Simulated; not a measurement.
**Cost against accuracy in the optics of MoO2F2 (model structure)**

Aim: to see which settings the spectrum of MoO2F2 (model structure) depends on, and what each costs. The cell was made here by substitution or stacking, whether or not such a phase is known.

Calculated with an electronic-structure code; DFT, PBE, plane-wave PAW, default files, scalar-relativistic, independent-particle optical response without local fields.

## 1. Starting point

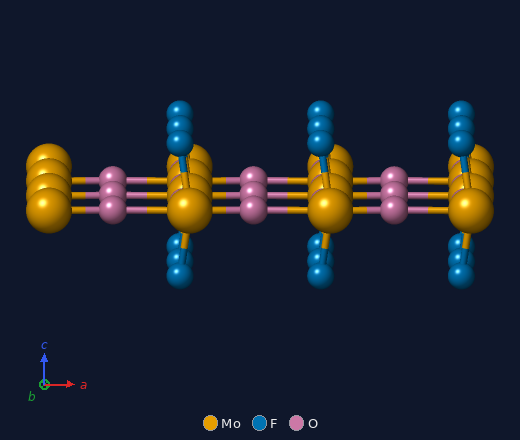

The starting structure, seen nearly edge on (molybdenum orange, fluorine blue, oxygen pink). 3×3×1 cells are drawn. Bonds to atoms that aren't drawn are left out. Some periodic images of atoms are drawn too.

The cell holds 5 atoms: 1 Mo, 2 F and 2 O. Cell: a = 3.802 Å, b = 3.802 Å, c = 31.001 Å, α = 90.0°, β = 90.0°, γ = 90.2°. All W replaced by Mo in a single layer of WO2F2. Vacuum lies along c. The height across the vacuum is the one that the program set for its solve, not the one typed.

## 2. Relaxation

Spectra hang on bond lengths, so the cell is first brought to its minimum.

This step: DFT, PBE, plane-wave PAW, default files, scalar-relativistic, relaxation.

Contents of input.yaml:

```yaml
crystal:
  lattice:
    - [3.80211381, 0.0, 0.0]
    - [-0.01595855, 3.80208033, 0.0]
    - [0.0, 0.0, 19.66518055]
  atoms:
    - { symbol: Mo, position: [0.0, 0.0, 0.5] }
    - { symbol: F, position: [0.93195364, 0.06804636, 0.40845492] }
    - { symbol: F, position: [0.93195364, 0.06804636, 0.59154508] }
    - { symbol: O, position: [0.45464409, 0.04155594, 0.5] }
    - { symbol: O, position: [0.95844406, 0.54535591, 0.5] }
  periodic: [true, true, false]
kpoints:
  mp_grid: { grid: [7, 7, 1] }
scf:
  occupations: { method: fermi_dirac, width: 0.05 }
hamiltonian:
  xc: pbe
  pseudopotentials: { kind: paw }
output:
  forces: true
  stress: true
relax:
  f_tol: 0.02
  max_steps: 50
  cell: {}
```

On the command line:

```bash
> dft run input.yaml --threads 4 --pin off --max-ram 8192MiB --backend cpu --events-out ev --progress --plain --runs-dir out
```

Numbers of over 12 decimals in the logs are rounded to 6 here.

Log:

```text
[...]
cell:  # Å, volume = 497.0975 Å³
    - [4.004369, 0.00175345, 0.0]
    - [-0.015054, 4.004341, 0.0]
    - [0.0, 0.0, 31.001002]
  atoms:
    - { symbol: Mo, position: [0.016905, -0.016905, 0.317170] }
    - { symbol: F, position: [0.923836, 0.076164, 0.259802] }
    - { symbol: F, position: [0.923836, 0.076164, 0.374538] }
    - { symbol: O, position: [0.444691, 0.032272, 0.317170] }
    - { symbol: O, position: [0.967728, 0.555309, 0.317170] }
[key lines of the parts left out:]
SCF converged after 8 iterations
Free energy (F): -7708.508513 eV
Fermi energy:    -7.384740 eV
P = ½ c Tr σ = 0.0467 N/m
```

Run time: 15 s. Hardware: 4 threads of AMD EPYC 9R45, shared host; peak memory 0.83 GiB.

With the open boundary the program solves in a cell lengthened to 31.0 Å along the normal; volumes below are of that cell.

Step by step:

| step | energy less that of the first step (eV) | largest force component (eV/Å) | volume (Å³) |
| --- | --- | --- | --- |
| 1 | 0.0000 | 0.7353 | 448.15 |
| 2 | -0.1019 | 0.6966 | 463.53 |
| 3 | -0.1378 | 0.4957 | 474.60 |
| 4 | -0.1532 | 0.1546 | 484.41 |
| 5 | -0.1534 | 0.0404 | 486.28 |
| 6 | -0.1536 | 0.0157 | 486.14 |
| 7* | -0.1991 | 0.0192 | 486.14 |
| 8 | -0.1985 | 0.1348 | 493.39 |
| 9 | -0.1981 | 0.0267 | 496.28 |
| 10 | -0.1979 | 0.0090 | 496.85 |
| 11 | -0.1978 | 0.0018 | 497.10 |
| 12* | -0.2056 | 0.0021 | 497.10 |

Relaxation steps marked * repeat the geometry before them on a plane-wave basis chosen anew for their cell, so energy and pressure can jump there.

Forces are held to the 4 operations that the run works with; a distortion that breaks them can't arise in this run.

| cell as run | before | after | change |
| --- | --- | --- | --- |
| a (Å) | 3.802 | 4.004 | +5.3 % |
| b (Å) | 3.802 | 4.004 | +5.3 % |
| γ (°) | 90.24 | 90.19 | -0.1 % |

The atoms that moved most (Å, along periodic axes as changes of fractional coordinates times the final cell, across vacuum about the mean position):

| atom | dx | dy | dz | length |
| --- | --- | --- | --- | --- |
| Mo1 | 0.068 | -0.068 | 0.000 | 0.096 |
| O5 | 0.037 | 0.040 | 0.000 | 0.054 |
| O4 | -0.040 | -0.037 | 0.000 | 0.054 |
| F3 | -0.033 | 0.032 | -0.022 | 0.051 |
| F2 | -0.033 | 0.032 | 0.022 | 0.051 |

The relaxation ends with a largest force component of 0.0021 eV/Å.

## 3. Spectrum

The spectrum is a sum over vertical transitions between filled and empty bands at the fixed density, so many empty bands are needed.

This step: DFT, PBE, plane-wave PAW, default files, scalar-relativistic, independent-particle optical response without local fields.

Contents of input.yaml:

```yaml
crystal:
  lattice:
    - [4.0043688988, 0.0017534485, 0.0]
    - [-0.0150540389, 4.0043409855, 0.0]
    - [0.0, 0.0, 18.56]
  atoms:
    - { symbol: Mo, position: [0.0169050229, -0.0169050229, 0.5] }
    - { symbol: F, position: [0.9238356226, 0.0761643774, 0.4041780454] }
    - { symbol: F, position: [0.9238356226, 0.0761643774, 0.5958219546] }
    - { symbol: O, position: [0.4446912238, 0.0322720619, 0.5] }
    - { symbol: O, position: [0.9677279381, 0.5553087762, 0.5] }
kpoints:
  mp_grid: { grid: [7, 7, 1] }
scf:
  occupations: { method: fixed }
hamiltonian:
  xc: pbe
  pseudopotentials: { kind: paw }
output:
  optics:
    e_range: [0, 20]
    de: 0.05
    sigma: 0.05
    nscf_kmesh: { grid: [10, 10, 1] }
    bands: { spectra_wanted_up_to: 20 }
```

Log:

```text
[...]
Crystal: 5 atoms, lattice volume = 297.607 Å³
Basis set: ecut = 420 eV, 5843 PW (Γ)
Bands: 25, of which v1, the nominal top of the filled ones, is band 20 counted from 1 (19 counted from 0)
[...]
k-points: 16 of 49 (time reversal used)
[...]
SCF 1 converged in 9 iterations: F = -7708.508963 eV  dr2 = 7.73e-12
[...]
SCF converged after 9 iterations
Free energy (F): -7708.508963 eV
[...]
Fermi energy:    -6.096669 eV
[...]
(head of the table of spectra)
# eps_inf(xx yy zz) = 1.926151 1.927302 1.638688
# eps_inf_bands = all
# eps_inf_summed_bands(xx yy zz) = 1.896872 1.898030 1.609063
# eps_inf_completed(xx yy zz) = 1.926151 1.927302 1.638688
# k_sum = mesh_cells
# eps2_relative_error = 0.0013
# eps_inf_relative_error = 0.0044
# f_sum_n_eff(xx yy zz) = 20.457421 20.458824 20.588342 of n_electrons = 40.000000
# f_sum_n_eff_momentum_only(xx yy zz) = 18.151852 18.152835 18.427265
# n_bands = 87
# n_bands_set_by = photon_energy
# valid_up_to_ev = 27.049362
# evaluated_top_ev = 91.750000
# all_electron_strengths = true
# band_completion = completed
# lanczos_steps = 8
# wanted_up_to_ev = 20.000000
# change_inside_cells = 0.0010 (estimated)
```

It took 17 s on 4 threads; peak memory 1.4 GiB.

Numbers from this step:

| Property | Result |
| --- | --- |
| static polarisability along x | 1.368 Å |
| onset (0.5 % absorbance, or the direct gap if higher) | 4.134 eV |
| strongest absorbance peak | 5.075 eV |
| peak absorbance | 26.08 % |
| least direct gap on the mesh | 4.134 eV |
| bands summed | 87 |
| spectra valid up to | 27.05 eV |
| program's estimate of the k-sum error in Im epsilon | 0.13 % |
| electrons in the f-sum | 20.46 |

The absorbance of the free sheet, E ∥ x or y has structure finer than the step of the table below, so its rows give means over 1 eV, whole bins alone (the curve runs from 0 to 20 eV). Peaks (eV: height): 4.4: 16.7, 5.0: 25.6, 7.2: 16.4.

Absorbance of the free sheet, E ∥ x or y against photon energy; means over each step:

| photon energy (eV) | absorbance of the free sheet, E ∥ x or y (%) |
| --- | --- |
| 3 | 0 |
| 4 | 3.81 |
| 5 | 9.43 |
| 6 | 2.09 |
| 7 | 6.97 |
| 8 | 5.76 |
| 9 | 4.99 |
| 10 | 3.41 |
| 11 | 2.57 |
| 12 | 2.43 |
| 13 | 2.29 |
| 14 | 2.61 |
| 15 | 2.76 |
| 16 | 3.21 |
| 17 | 3.56 |
| 18 | 3.86 |
| 19 | 4.07 |

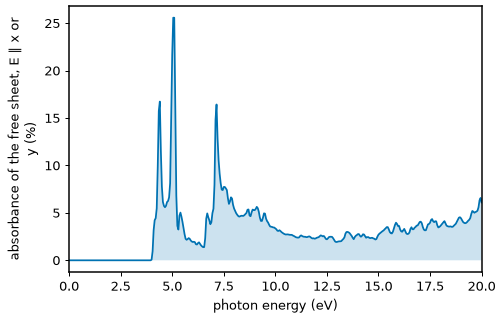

Absorbance of the free sheet, E ∥ x or y, plotted against photon energy.

## 4. Functional r2SCAN

r2SCAN is a meta-GGA; through the kinetic-energy density it tends to open gaps somewhat over a GGA.

This step: DFT, r2SCAN, plane-wave PAW, default files, scalar-relativistic, independent-particle optical response without local fields.

Changes to input.yaml since step 3:

```diff
@@ -16,3 +16,3 @@
 hamiltonian:
-  xc: pbe
+  xc: r2scan
   pseudopotentials: { kind: paw }
```

Log:

```text
[...]
Crystal: 5 atoms, lattice volume = 297.607 Å³
Basis set: ecut = 500 eV, 7587 PW (Γ), exchange–correlation on 120×120×576 points (64 copies of the dense FFT grid, shifted against one another)
Bands: 25, of which v1, the nominal top of the filled ones, is band 20 counted from 1 (19 counted from 0)
[...]
k-points: 16 of 49 (time reversal used)
[...]
SCF 1 converged in 11 iterations: F = -7725.222466 eV  dr2 = 6.57e-13
[...]
SCF converged after 11 iterations
Free energy (F): -7725.222466 eV
[...]
Fermi energy:    -6.539286 eV
[...]
(head of the table of spectra)
# eps_inf(xx yy zz) = 1.835618 1.836655 1.575084
# eps_inf_bands = all
# eps_inf_summed_bands(xx yy zz) = 1.803917 1.804959 1.543121
# eps_inf_completed(xx yy zz) = 1.835618 1.836655 1.575084
# k_sum = mesh_cells
# eps2_relative_error = 0.0017
# eps_inf_relative_error = 0.0047
# f_sum_n_eff(xx yy zz) = 20.546752 20.548357 20.703363 of n_electrons = 40.000000
# f_sum_n_eff_momentum_only(xx yy zz) = 16.789952 16.790995 17.063255
# n_bands = 84
# n_bands_set_by = photon_energy
# valid_up_to_ev = 27.382190
# evaluated_top_ev = 93.950000
# all_electron_strengths = true
# band_completion = completed
# lanczos_steps = 8
# wanted_up_to_ev = 20.000000
# change_inside_cells = 0.0012 (estimated)
```

Wall time 29 s (4 threads); peak memory 2 GiB; 1.9 min of CPU time.

This step gave:

* static polarisability along x: 1.234 Å
* onset (0.5 % absorbance, or the direct gap if higher): 4.474 eV
* strongest absorbance peak: 5.450 eV
* peak absorbance: 27.71 %
* least direct gap on the mesh: 4.474 eV
* bands summed: 84
* spectra valid up to: 27.38 eV
* program's estimate of the k-sum error in Im epsilon: 0.17 %
* electrons in the f-sum: 20.55

The absorbance of the free sheet has structure finer than the step of the table below, so its rows give means over 1 eV, whole bins alone (the curve runs from 0 to 20 eV). Peaks (eV: height): base run 4.4: 16.7, 5.0: 25.6, 7.2: 16.4; functional r2SCAN 4.7: 17.4, 5.5: 27.7, 7.6: 16.1.

The runs together. Absorbance of the free sheet against photon energy; means over each step:

| photon energy (eV) | base run (%) | functional r2SCAN (%) |
| --- | --- | --- |
| 3 | 0 | 0 |
| 4 | 3.81 | 0.344 |
| 5 | 9.43 | 10.8 |
| 6 | 2.09 | 3.80 |
| 7 | 6.97 | 2.88 |
| 8 | 5.76 | 8.43 |
| 9 | 4.99 | 4.74 |
| 10 | 3.41 | 4.19 |
| 11 | 2.57 | 3.05 |
| 12 | 2.43 | 2.47 |
| 13 | 2.29 | 2.33 |
| 14 | 2.61 | 2.29 |
| 15 | 2.76 | 2.51 |
| 16 | 3.21 | 2.81 |
| 17 | 3.56 | 3.15 |
| 18 | 3.86 | 3.51 |
| 19 | 4.07 | 3.77 |

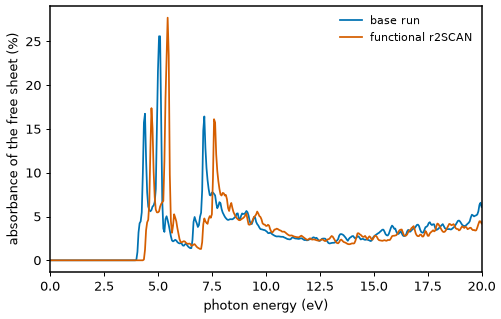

Absorbance of the free sheet, plotted against photon energy.

The static polarisability goes from 1.37 to 1.23 Å, the least direct gap goes from 4.13 to 4.47 eV, the onset goes from 4.13 to 4.47 eV and the strongest peak goes from 5.07 to 5.45 eV, at 1.7 times the base run's time.

## 5. Coarser mesh, 4×4×1

A change of the response mesh tests the sum over the zone.

This step: DFT, PBE, plane-wave PAW, default files, scalar-relativistic, independent-particle optical response without local fields.

Changes to input.yaml since step 4:

```diff
@@ -16,3 +16,3 @@
 hamiltonian:
-  xc: r2scan
+  xc: pbe
   pseudopotentials: { kind: paw }
@@ -23,3 +23,3 @@
     sigma: 0.05
-    nscf_kmesh: { grid: [10, 10, 1] }
+    nscf_kmesh: { grid: [4, 4, 1] }
     bands: { spectra_wanted_up_to: 20 }
```

Log:

```text
[...]
Crystal: 5 atoms, lattice volume = 297.607 Å³
Basis set: ecut = 420 eV, 5843 PW (Γ)
Bands: 25, of which v1, the nominal top of the filled ones, is band 20 counted from 1 (19 counted from 0)
[...]
k-points: 16 of 49 (time reversal used)
[...]
SCF 1 converged in 9 iterations: F = -7708.508963 eV  dr2 = 7.73e-12
[...]
SCF converged after 9 iterations
Free energy (F): -7708.508963 eV
[...]
Fermi energy:    -6.096669 eV
[...]
(head of the table of spectra)
# eps_inf(xx yy zz) = 1.926768 1.927919 1.638928
# eps_inf_bands = all
# eps_inf_summed_bands(xx yy zz) = 1.897390 1.898548 1.609254
# eps_inf_completed(xx yy zz) = 1.926768 1.927919 1.638928
# k_sum = mesh_cells
# eps2_relative_error = 0.0056
# eps_inf_relative_error = 0.0054
# f_sum_n_eff(xx yy zz) = 20.494291 20.495666 20.625393 of n_electrons = 40.000000
# f_sum_n_eff_momentum_only(xx yy zz) = 18.176891 18.177871 18.464774
# n_bands = 87
# n_bands_set_by = photon_energy
# valid_up_to_ev = 27.049362
# evaluated_top_ev = 91.900000
# all_electron_strengths = true
# band_completion = completed
# lanczos_steps = 8
# wanted_up_to_ev = 20.000000
# change_inside_cells = 0.0028 (estimated)
```

Run time: 6 s. Hardware: 4 threads; peak memory 1.1 GiB; 22 s of CPU time.

Numbers from this step:

- static polarisability along x: 1.369 Å
- onset (0.5 % absorbance, or the direct gap if higher): 4.219 eV
- strongest absorbance peak: 5.075 eV
- peak absorbance: 26.66 %
- least direct gap on the mesh: 4.219 eV
- bands summed: 87
- spectra valid up to: 27.05 eV
- program's estimate of the k-sum error in Im epsilon: 0.56 %
- electrons in the f-sum: 20.49

The absorbance of the free sheet has structure finer than the step of the table below, so its rows give means over 1 eV, whole bins alone (the curve runs from 0 to 20 eV). Peaks (eV: height): base run 4.4: 16.7, 5.0: 25.6, 7.2: 16.4; coarser mesh, 4×4×1 4.4: 16.8, 5.1: 25.6, 7.2: 16.4.

The runs together. The absorbance of the free sheet by photon energy; means over each step:

| photon energy (eV) | base run (%) | coarser mesh, 4×4×1 (%) |
| --- | --- | --- |
| 3 | 0 | 0 |
| 4 | 3.81 | 3.81 |
| 5 | 9.43 | 9.43 |
| 6 | 2.09 | 2.10 |
| 7 | 6.97 | 6.98 |
| 8 | 5.76 | 5.76 |
| 9 | 4.99 | 4.99 |
| 10 | 3.41 | 3.41 |
| 11 | 2.57 | 2.57 |
| 12 | 2.43 | 2.43 |
| 13 | 2.29 | 2.29 |
| 14 | 2.61 | 2.61 |
| 15 | 2.76 | 2.76 |
| 16 | 3.21 | 3.21 |
| 17 | 3.56 | 3.56 |
| 18 | 3.86 | 3.86 |
| 19 | 4.07 | 4.07 |

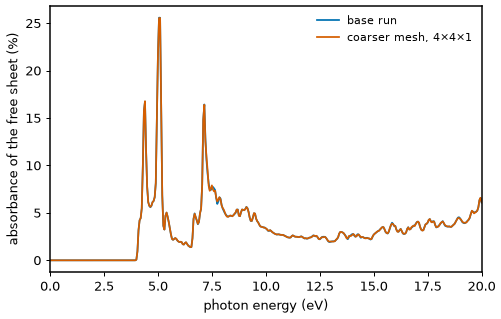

Absorbance of the free sheet, plotted against photon energy.

The static polarisability stays at 1.37 Å, the least direct gap goes from 4.13 to 4.22 eV, the onset goes from 4.13 to 4.22 eV and the strongest peak hardly moves (5.075 to 5.075 eV), in 35 % of the base run's time.

## 6. Cost and result

Times are for 4 threads of AMD EPYC 9R45, shared host. Results by setting:

| no. | run | static polarisability along x (Å) | onset (0.5 % absorbance, or the direct gap if higher) (eV) | strongest absorbance peak (eV) | time | memory (GiB) |
| --- | --- | --- | --- | --- | --- | --- |
| 1 | spectrum | 1.368 | 4.134 | 5.075 | 17 s | 1.4 |
| 2 | functional r2SCAN | 1.234 | 4.474 | 5.450 | 29 s | 2.0 |
| 3 | coarser mesh, 4×4×1 | 1.369 | 4.219 | 5.075 | 6 s | 1.1 |

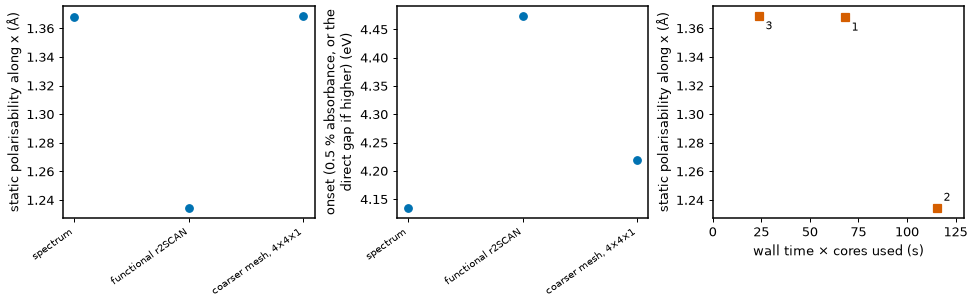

The series as plots; the last panel sets the first result against cost, with the runs numbered as in the table.

## 7. Summary of results

- static polarisability along x: 1.37 Å
- onset (0.5 % absorbance, or the direct gap if higher): 4.13 eV
- strongest absorbance peak: 5.07 eV
- peak absorbance: 26.1 %

What this shows: The static polarisability moves most in “functional r2SCAN” (-10 %). It changes by under 1 % in “coarser mesh, 4×4×1”. Lines 0.05 eV wide carry a tail of absorption under the direct gap, past the threshold already at 4.02 eV. Across the runs of step 6 the static polarisability along x runs from 1.23 Å (functional r2SCAN) to 1.37 Å (coarser mesh, 4×4×1), while the wall time spans a factor of 4.8. Excitons and phonon-assisted transitions are missing, and so are local fields; PBE gaps are as a rule too small, which pulls the onset down and the polarisability up. In the base run ε includes the program's bounded estimate of what the bands above those summed add. In the base run the cell is 18.6 Å high, and the in-plane polarisability is (ε − 1) times that height over 4π; a run in another cell uses its own height.

[Logs are printed without paths, hosts, clocks, repeated set-up lines and the standing remarks that a program may print on its own settings, such as how far it seeks lower states.]

[Hosts, paths, dates, database ids (printed as entryN), source tags and the programs' standing remarks are cut or masked in the printed files.]
